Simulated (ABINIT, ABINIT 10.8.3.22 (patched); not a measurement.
# A GW run on LiCl (Fm-3m) in ABINIT, with inputs changed

What do changed inputs do to GW on LiCl (Fm-3m)?

Calculated with ABINIT 10.8.3.22 (patched build); LDA and many-body steps on it, plane waves.

The database entry behind the starting cell differs from later determinations by our own check (0.1 to 0.3 % short, probably kX units), so it need not match the best structure at ambient conditions.

## Step 1: Set-up

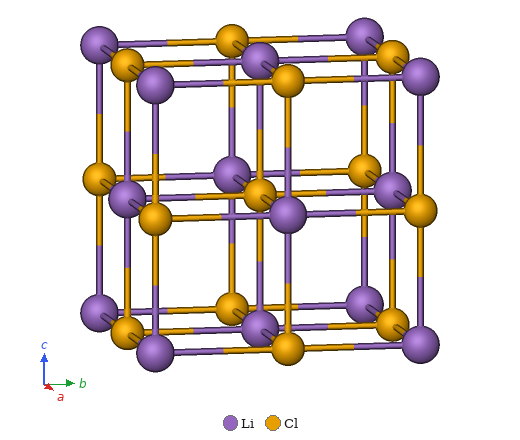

The cell as given, slightly off an axis (lithium purple, chlorine orange). This picture shows the conventional cell, with its axes. Some periodic images of atoms are drawn too.

The cell and positions come from the Crystallography Open Database and are kept as given unless a step says otherwise.

## Step 2: Screening, 4×4×4 mesh, 37 bands, screening to 108.8 eV

This step: ABINIT 10.8.3.22 (patched build); RPA screening on LDA, plane waves, norm-conserving pseudopotentials.

The RPA dielectric matrix is built and inverted for each q.

File run.abi:

```
acell 3*1.0 Angstrom
rprim 
  0.000000000000 2.564770000000 2.564770000000
  2.564770000000 0.000000000000 2.564770000000
  2.564770000000 2.564770000000 -0.000000000000
ntypat 2
znucl 3 17
natom 2
typat 1 2
xred 
  0.000000000000 0.000000000000 0.000000000000
  0.500000000000 0.500000000000 0.500000000000
pp_dirpath "pseudos"
pseudos "Li.upf, Cl.upf"
ecut 33
ngkpt 4 4 4
nshiftk 1
shiftk 0 0 0
kptopt 1
chksymbreak 0
istwfk *1
occopt 1
irdwfk 1
optdriver 3
nband 37
ecuteps 4
inclvkb 2
awtr 1
symchi 1
indata_prefix "in"
outdata_prefix "out"
tmpdata_prefix "tmp"
```

Command:

```
$ abinit run.abi > log
```

Output:

```text
.Version 10.8.3.22 of ABINIT. v10.8.2 released Aug 2026.

 Symmetries : space group Fm -3 m (#225); Bravais cF (face-center cubic)
[... echo of the input left out ...]
== DATASET  1 ==================================================================
-   mpi_nproc: 1, omp_nthreads: -1 (-1 if OMP is not activated)

--- !DatasetInfo
iteration_state: {dtset: 1, }
dimensions: {natom: 2, nkpt: 8, mband: 37, nsppol: 1, nspinor: 1, nspden: 1, mpw: 2085, }
cutoff_energies: {ecut:  33.0, pawecutdg:  -1.0, }
electrons: {nelect:   1.00000000E+01, charge:   0.00000000E+00, occopt:   1.00000000E+00, tsmear:   1.00000000E-02, }

 SCREENING: Calculation of the susceptibility and dielectric matrices

 Based on a program developped by R.W. Godby, V. Olevano, G. Onida, and L. Reining.
 Incorporated in ABINIT by V. Olevano, G.-M. Rignanese, and M. Torrent.
.Using double precision arithmetic ; gwpc =  8

[... cell and pseudopotentials left out ...]
--------------------------------------------------------------------------------

 ==== K-mesh for the wavefunctions ====
 Number of points in the irreducible wedge :     8
[... list of points left out ...]
 Together with 48 symmetry operations and time-reversal symmetry
 yields    64 points in the full Brillouin Zone.

 ==== Q-mesh for the screening function ====
 Number of points in the irreducible wedge :     8
[... list of points left out ...]
 Together with 48 symmetry operations and time-reversal symmetry
 yields    64 points in the full Brillouin Zone.

 setmesh: FFT mesh size selected  =    24x   24x   24
          total number of points  =        13824

 vcoul_init : cutoff-mode = AUXILIARY_FUNCTION
 q-points for optical limit:   1
     1)      0.000010    0.000020    0.000030

- screening: taking advantage of time-reversal symmetry
- Maximum band index for partially occupied states nbvw = 5
- Remaining bands to be divided among processors   nbcw = 32
- Number of bands treated by each node ~32

 Number of electrons calculated from density =   10.0000; Expected =   10.0000
 average of density, n =  0.043917
 r_s =    1.7583
 omega_plasma =   20.2148 [eV]

 calculating chi0 at frequencies [eV] :
  1    0.000000E+00    0.000000E+00
  2    0.000000E+00    2.021481E+01

--------------------------------------------------------------------------------
  q-point number  1        q = ( 0.000000, 0.000000, 0.000000) [r.l.u.]
--------------------------------------------------------------------------------
[... chi0 elements left out ...]
 For q-point:  0.000010 0.000020 0.000030
  dielectric constant =   2.9945
  dielectric constant without local fields =   3.5079

  Average fulfillment of the sum rule on Im[epsilon] for q-point    1 :     57.32  [%]
[... wings left out ...]
  q-point number  2        q = ( 0.250000, 0.000000, 0.000000) [r.l.u.]
--------------------------------------------------------------------------------
[... chi0 elements left out ...]
  Average fulfillment of the sum rule on Im[epsilon] for q-point    2 :     72.62  [%]

 [... 6 further q-points ...]
```

Run time: 5.5 s. Hardware: 1 MPI rank of Arm Neoverse V2, shared host; peak memory 0.14 GiB.

Numbers from this step:

```yaml
eps_infinity_with_local_fields_on_this_mesh_along_the_program_s_q_direction: 2.994
the_same_without_local_fields: 3.508
plasma_frequency: 20.21 eV
plane_waves_in_the_screening_matrix: 89
```

Local fields lower ε∞ by 15 %. On a Γ-centred mesh this coarse the value itself is usually too large, while a short band sum pulls it down.

## Step 3: Base

The self-energy is evaluated for the states that the input lists, and the levels follow from it, in one-shot runs by the linearised quasiparticle equation.

This step: G0W0 on LDA, plane waves, norm-conserving pseudopotentials.

run.abi: that of step 2 with these lines changed.

```diff
@@ -23,8 +23,15 @@
 irdwfk 1
-optdriver 3
+optdriver 4
 nband 37
+gwcalctyp 0
+ecutsigx 33
+symsigma 1
+nkptgw 1
+kptgw 
+  0.0000000000 0.0000000000 0.0000000000
+bdgw 
+  3 9
 ecuteps 4
-inclvkb 2
-awtr 1
-symchi 1
+irdscr 1
+ppmodel 1
 indata_prefix "in"
```

Command:

```
$ abinit run.abi > log
```

Output:

```text
.Version 10.8.3.22 of ABINIT. v10.8.2 released Aug 2026.

 Symmetries : space group Fm -3 m (#225); Bravais cF (face-center cubic)
[... echo of the input left out ...]
== DATASET  1 ==================================================================
-   mpi_nproc: 1, omp_nthreads: -1 (-1 if OMP is not activated)

--- !DatasetInfo
iteration_state: {dtset: 1, }
dimensions: {natom: 2, nkpt: 8, mband: 37, nsppol: 1, nspinor: 1, nspden: 1, mpw: 2085, }
cutoff_energies: {ecut:  33.0, pawecutdg:  -1.0, }
electrons: {nelect:   1.00000000E+01, charge:   0.00000000E+00, occopt:   1.00000000E+00, tsmear:   1.00000000E-02, }

 SIGMA: Calculation of the GW corrections

 Based on a program developped by R.W. Godby, V. Olevano, G. Onida, and L. Reining.
 Incorporated in ABINIT by V. Olevano, G.-M. Rignanese, and M. Torrent.
.Using double precision arithmetic ; gwpc =  8

[... cell and pseudopotentials left out ...]
--------------------------------------------------------------------------------

 ==== K-mesh for the wavefunctions ====
 Number of points in the irreducible wedge :     8
[... list of points left out ...]
 Together with 48 symmetry operations and time-reversal symmetry
 yields    64 points in the full Brillouin Zone.

 ==== Q-mesh for screening function ====
 Number of points in the irreducible wedge :     8
[... list of points left out ...]
 Together with 48 symmetry operations and time-reversal symmetry
 yields    64 points in the full Brillouin Zone.

 vcoul_init : cutoff-mode = AUXILIARY_FUNCTION
 q-points for optical limit:   1
     1)      0.000010    0.000020    0.000030
 setmesh: FFT mesh size selected  =    36x   36x   36
          total number of points  =        46656

 Number of electrons calculated from density =   10.0000; Expected =   10.0000
 average of density, n =  0.043917
 r_s =    1.7583
 omega_plasma =   20.2148 [eV]

 === KS Band Gaps ===
  >>>> For spin  1
   Minimum direct gap =   5.9890 [eV], located at k-point      :   0.0000  0.0000  0.0000
   Fundamental gap    =   5.9890 [eV], Top of valence bands at :   0.0000  0.0000  0.0000
                                       Bottom of conduction at :   0.0000  0.0000  0.0000
 SIGMA fundamental parameters:
 PLASMON POLE MODEL  1
 number of plane-waves for SigmaX                 2085
 number of plane-waves for SigmaC and W             89
 number of plane-waves for wavefunctions          2085
 number of bands                                    37
 number of independent spin polarizations            1
 number of spinorial components                      1
 number of k-points in IBZ                           8
 number of q-points in IBZ                           8
 number of symmetry operations                      48
 number of k-points in BZ                           64
 number of q-points in BZ                           64
 number of frequencies for dSigma/dE                 9
 frequency step for dSigma/dE [eV]                0.25
 number of omega for Sigma on real axis              0
 max omega for Sigma on real axis  [eV]           0.00
 zcut for avoiding poles [eV]                     0.10

 EPSILON^-1 parameters (SCR file):
 dimension of the eps^-1 matrix on file             89
 dimension of the eps^-1 matrix used                89
 number of plane-waves for wavefunctions          2085
 number of bands                                    37
 number of q-points in IBZ                           8
 number of frequencies                               2
 number of real frequencies                          1
 number of imag frequencies                          1

 matrix elements of self-energy operator (all in [eV])

 Perturbative Calculation

--- !SelfEnergy_ee
iteration_state: {dtset: 1, }
kpoint     : [   0.000,    0.000,    0.000, ]
spin       : 1
KS_gap     :    5.989
QP_gap     :    8.811
Delta_QP_KS:    2.822
data: !SigmaeeData |
     Band     E0 <VxcDFT>   SigX SigC(E0)      Z dSigC/dE  Sig(E)    E-E0       E
        3   0.082 -14.528 -18.906   2.489   0.805  -0.243 -16.048  -1.520  -1.438
        4   0.082 -14.528 -18.906   2.489   0.805  -0.243 -16.048  -1.520  -1.438
        5   0.082 -14.528 -18.906   2.489   0.805  -0.243 -16.048  -1.520  -1.438
        6   6.071  -9.728  -4.830  -3.356   0.844  -0.184  -8.426   1.302   7.373
        7  11.664  -9.876  -4.327  -3.456   0.839  -0.192  -8.120   1.756  13.420
        8  11.664  -9.876  -4.327  -3.456   0.839  -0.192  -8.120   1.756  13.420
        9  11.664  -9.876  -4.327  -3.456   0.839  -0.192  -8.120   1.756  13.420

== END DATASET(S) ==============================================================
================================================================================

 -outvars: echo values of variables after computation  --------
           etotal      0.0000000000E+00
            nband          37
             nkpt           8
          spgroup         225
 [... the other variables as echoed above ...]

 Calculation completed.
```

Elapsed: 2.2 s, on 1 MPI rank; peak memory 0.14 GiB.

This step gave:

```yaml
g0w0_gap_on_the_points_computed: 8.811 eV
starting_gap_on_the_mesh: 5.989 eV
k_of_the_valence_top: 0, 0, 0
k_of_the_conduction_bottom: 0, 0, 0
z_at_the_valence_top: 0.805
z_at_the_conduction_bottom: 0.844
least_direct_g0w0_gap_on_the_computed_points: 8.811 eV
```

The gap on the mesh goes from 5.99 eV to 8.81 eV, a correction of +2.82 eV.

## Step 4: Exchange cutoff

run.abi: that of step 3 with these lines changed.

```diff
@@ -26,3 +26,3 @@
 gwcalctyp 0
-ecutsigx 33
+ecutsigx 5
 symsigma 1
```

Command:

```
$ abinit run.abi > log
```

Output:

```text
.Version 10.8.3.22 of ABINIT. v10.8.2 released Aug 2026.

 Symmetries : space group Fm -3 m (#225); Bravais cF (face-center cubic)
[... echo of the input left out ...]
== DATASET  1 ==================================================================
-   mpi_nproc: 1, omp_nthreads: -1 (-1 if OMP is not activated)

--- !DatasetInfo
iteration_state: {dtset: 1, }
dimensions: {natom: 2, nkpt: 8, mband: 37, nsppol: 1, nspinor: 1, nspden: 1, mpw: 2085, }
cutoff_energies: {ecut:  33.0, pawecutdg:  -1.0, }
electrons: {nelect:   1.00000000E+01, charge:   0.00000000E+00, occopt:   1.00000000E+00, tsmear:   1.00000000E-02, }

 SIGMA: Calculation of the GW corrections

 Based on a program developped by R.W. Godby, V. Olevano, G. Onida, and L. Reining.
 Incorporated in ABINIT by V. Olevano, G.-M. Rignanese, and M. Torrent.
.Using double precision arithmetic ; gwpc =  8

[... cell and pseudopotentials left out ...]
--------------------------------------------------------------------------------

 ==== K-mesh for the wavefunctions ====
 Number of points in the irreducible wedge :     8
[... list of points left out ...]
 Together with 48 symmetry operations and time-reversal symmetry
 yields    64 points in the full Brillouin Zone.

 ==== Q-mesh for screening function ====
 Number of points in the irreducible wedge :     8
[... list of points left out ...]
 Together with 48 symmetry operations and time-reversal symmetry
 yields    64 points in the full Brillouin Zone.

 vcoul_init : cutoff-mode = AUXILIARY_FUNCTION
 q-points for optical limit:   1
     1)      0.000010    0.000020    0.000030
 setmesh: FFT mesh size selected  =    24x   24x   24
          total number of points  =        13824

 Number of electrons calculated from density =   10.0000; Expected =   10.0000
[...]
number of q-points in BZ                           64
 number of frequencies for dSigma/dE                 9
 frequency step for dSigma/dE [eV]                0.25
 number of omega for Sigma on real axis              0
 max omega for Sigma on real axis  [eV]           0.00
 zcut for avoiding poles [eV]                     0.10

 EPSILON^-1 parameters (SCR file):
 dimension of the eps^-1 matrix on file             89
 dimension of the eps^-1 matrix used                89
 number of plane-waves for wavefunctions          2085
 number of bands                                    37
 number of q-points in IBZ                           8
 number of frequencies                               2
 number of real frequencies                          1
 number of imag frequencies                          1

 matrix elements of self-energy operator (all in [eV])

 Perturbative Calculation

--- !SelfEnergy_ee
iteration_state: {dtset: 1, }
kpoint     : [   0.000,    0.000,    0.000, ]
spin       : 1
KS_gap     :    5.989
QP_gap     :    8.877
Delta_QP_KS:    2.888
data: !SigmaeeData |
     Band     E0 <VxcDFT>   SigX SigC(E0)      Z dSigC/dE  Sig(E)    E-E0       E
        3   0.082 -14.528 -18.674   2.489   0.805  -0.243 -15.862  -1.333  -1.251
        4   0.082 -14.528 -18.674   2.489   0.805  -0.243 -15.862  -1.333  -1.251
        5   0.082 -14.528 -18.674   2.489   0.805  -0.243 -15.862  -1.333  -1.251
        6   6.071  -9.728  -4.531  -3.356   0.844  -0.184  -8.173   1.555   7.626
        7  11.664  -9.876  -4.213  -3.456   0.839  -0.192  -8.025   1.851  13.515
        8  11.664  -9.876  -4.213  -3.456   0.839  -0.192  -8.025   1.851  13.515
        9  11.664  -9.876  -4.213  -3.456   0.839  -0.192  -8.025   1.851  13.515

== END DATASET(S) ==============================================================
================================================================================

 -outvars: echo values of variables after computation  --------
           etotal      0.0000000000E+00
            nband          37
             nkpt           8
          spgroup         225
 [... the other variables as echoed above ...]

 Calculation completed.
```

Elapsed: 2 s, on 1 MPI rank; peak memory 0.14 GiB.

Numbers from this step:

| Item | Value |
| --- | --- |
| G0W0 gap on the points computed | 8.877 eV |
| starting gap on the mesh | 5.989 eV |
| k of the valence top | 0, 0, 0 |
| k of the conduction bottom | 0, 0, 0 |
| Z at the valence top | 0.805 |
| Z at the conduction bottom | 0.844 |
| least direct G0W0 gap on the computed points | 8.877 eV |

## Step 5: Smaller part of the screening matrix

run.abi: that of step 4 with these lines changed.

```diff
@@ -26,3 +26,3 @@
 gwcalctyp 0
-ecutsigx 5
+ecutsigx 33
 symsigma 1
@@ -33,3 +33,3 @@
   3 9
-ecuteps 4
+ecuteps 2
 irdscr 1
```

Command:

```
$ abinit run.abi > log
```

Output:

```text
.Version 10.8.3.22 of ABINIT. v10.8.2 released Aug 2026.

 Symmetries : space group Fm -3 m (#225); Bravais cF (face-center cubic)
[... echo of the input left out ...]
== DATASET  1 ==================================================================
-   mpi_nproc: 1, omp_nthreads: -1 (-1 if OMP is not activated)

--- !DatasetInfo
iteration_state: {dtset: 1, }
dimensions: {natom: 2, nkpt: 8, mband: 37, nsppol: 1, nspinor: 1, nspden: 1, mpw: 2085, }
cutoff_energies: {ecut:  33.0, pawecutdg:  -1.0, }
electrons: {nelect:   1.00000000E+01, charge:   0.00000000E+00, occopt:   1.00000000E+00, tsmear:   1.00000000E-02, }

 SIGMA: Calculation of the GW corrections

 Based on a program developped by R.W. Godby, V. Olevano, G. Onida, and L. Reining.
 Incorporated in ABINIT by V. Olevano, G.-M. Rignanese, and M. Torrent.
.Using double precision arithmetic ; gwpc =  8

[... cell and pseudopotentials left out ...]
--------------------------------------------------------------------------------

 ==== K-mesh for the wavefunctions ====
 Number of points in the irreducible wedge :     8
[... list of points left out ...]
 Together with 48 symmetry operations and time-reversal symmetry
 yields    64 points in the full Brillouin Zone.

 ==== Q-mesh for screening function ====
 Number of points in the irreducible wedge :     8
[... list of points left out ...]
 Together with 48 symmetry operations and time-reversal symmetry
 yields    64 points in the full Brillouin Zone.

 vcoul_init : cutoff-mode = AUXILIARY_FUNCTION
 q-points for optical limit:   1
     1)      0.000010    0.000020    0.000030
 setmesh: FFT mesh size selected  =    36x   36x   36
          total number of points  =        46656

 Number of electrons calculated from density =   10.0000; Expected =   10.0000
[...]
number of q-points in BZ                           64
 number of frequencies for dSigma/dE                 9
 frequency step for dSigma/dE [eV]                0.25
 number of omega for Sigma on real axis              0
 max omega for Sigma on real axis  [eV]           0.00
 zcut for avoiding poles [eV]                     0.10

 EPSILON^-1 parameters (SCR file):
 dimension of the eps^-1 matrix on file             89
 dimension of the eps^-1 matrix used                27
 number of plane-waves for wavefunctions          2085
 number of bands                                    37
 number of q-points in IBZ                           8
 number of frequencies                               2
 number of real frequencies                          1
 number of imag frequencies                          1

 matrix elements of self-energy operator (all in [eV])

 Perturbative Calculation

--- !SelfEnergy_ee
iteration_state: {dtset: 1, }
kpoint     : [   0.000,    0.000,    0.000, ]
spin       : 1
KS_gap     :    5.989
QP_gap     :    8.669
Delta_QP_KS:    2.680
data: !SigmaeeData |
     Band     E0 <VxcDFT>   SigX SigC(E0)      Z dSigC/dE  Sig(E)    E-E0       E
        3   0.082 -14.528 -18.906   2.616   0.818  -0.222 -15.970  -1.442  -1.360
        4   0.082 -14.528 -18.906   2.616   0.818  -0.222 -15.970  -1.442  -1.360
        5   0.082 -14.528 -18.906   2.616   0.818  -0.222 -15.970  -1.442  -1.360
        6   6.071  -9.728  -4.830  -3.439   0.849  -0.178  -8.490   1.238   7.309
        7  11.664  -9.876  -4.327  -3.449   0.842  -0.188  -8.109   1.767  13.431
        8  11.664  -9.876  -4.327  -3.449   0.842  -0.188  -8.109   1.767  13.431
        9  11.664  -9.876  -4.327  -3.449   0.842  -0.188  -8.109   1.767  13.431

== END DATASET(S) ==============================================================
================================================================================

 -outvars: echo values of variables after computation  --------
           etotal      0.0000000000E+00
            nband          37
             nkpt           8
          spgroup         225
 [... the other variables as echoed above ...]

 Calculation completed.
```

It took 1.6 s on 1 MPI rank; peak memory 0.14 GiB.

This step gave:

| Property | Result |
| --- | --- |
| G0W0 gap on the points computed | 8.669 eV |
| starting gap on the mesh | 5.989 eV |
| k of the valence top | 0, 0, 0 |
| k of the conduction bottom | 0, 0, 0 |
| Z at the valence top | 0.818 |
| Z at the conduction bottom | 0.849 |
| least direct G0W0 gap on the computed points | 8.669 eV |

## Step 6: No symmetry in the self-energy

run.abi: that of step 5 with these lines changed.

```diff
@@ -27,3 +27,3 @@
 ecutsigx 33
-symsigma 1
+symsigma 0
 nkptgw 1
@@ -33,3 +33,3 @@
   3 9
-ecuteps 2
+ecuteps 4
 irdscr 1
```

Command:

```
$ abinit run.abi > log
```

Output:

```text
.Version 10.8.3.22 of ABINIT. v10.8.2 released Aug 2026.

 Symmetries : space group Fm -3 m (#225); Bravais cF (face-center cubic)
[... echo of the input left out ...]
== DATASET  1 ==================================================================
-   mpi_nproc: 1, omp_nthreads: -1 (-1 if OMP is not activated)

--- !DatasetInfo
iteration_state: {dtset: 1, }
dimensions: {natom: 2, nkpt: 8, mband: 37, nsppol: 1, nspinor: 1, nspden: 1, mpw: 2085, }
cutoff_energies: {ecut:  33.0, pawecutdg:  -1.0, }
[...]
7  11.664  -9.876  -4.327  -3.456   0.839  -0.192  -8.120   1.756  13.420
        8  11.664  -9.876  -4.327  -3.455   0.839  -0.192  -8.119   1.756  13.421
        9  11.664  -9.876  -4.327  -3.456   0.839  -0.192  -8.120   1.755  13.420

== END DATASET(S) ==============================================================
================================================================================

 -outvars: echo values of variables after computation  --------
           etotal      0.0000000000E+00
            nband          37
             nkpt           8
          spgroup         225
 [... the other variables as echoed above ...]

 Calculation completed.
```

Wall time 8.6 s (1 MPI rank); peak memory 0.14 GiB.

Numbers from this step:

- G0W0 gap on the points computed: 8.81 eV
- starting gap on the mesh: 5.989 eV
- k of the valence top: 0, 0, 0
- k of the conduction bottom: 0, 0, 0
- least direct G0W0 gap on the computed points: 8.81 eV

Against G0W0 in ABINIT (4×4×4 mesh, 37 bands, screening to 108.8 eV, Godby-Needs plasmon pole), the gap moves by −0.001 eV.

(Continued in part 2 of 2.)

[Paths, hosts, dates, memory and timing lines, banners, echoed tables and standing remarks are left out of the program output.]

[Logs are printed without paths, hosts, clocks, repeated set-up lines and the standing remarks that a program may print on its own settings, such as how far it seeks lower states.]

[Runs of the session that timed out or met a known fault of the program may be left out.]

[Hosts, paths, dates, database ids (printed as entryN), source tags and the programs' standing remarks are cut or masked in the printed files.]

[G0W0 gaps are taken among the corrected bands and points alone; a level outside them can change the order at an edge.]

[Where the unnamed code stands beside ABINIT at settings called matched, ABINIT's density can come from a denser mesh and the files from another edition; pairs whose starting gaps differed by over 0.03 eV were left out, so agreement reads better than it is.]
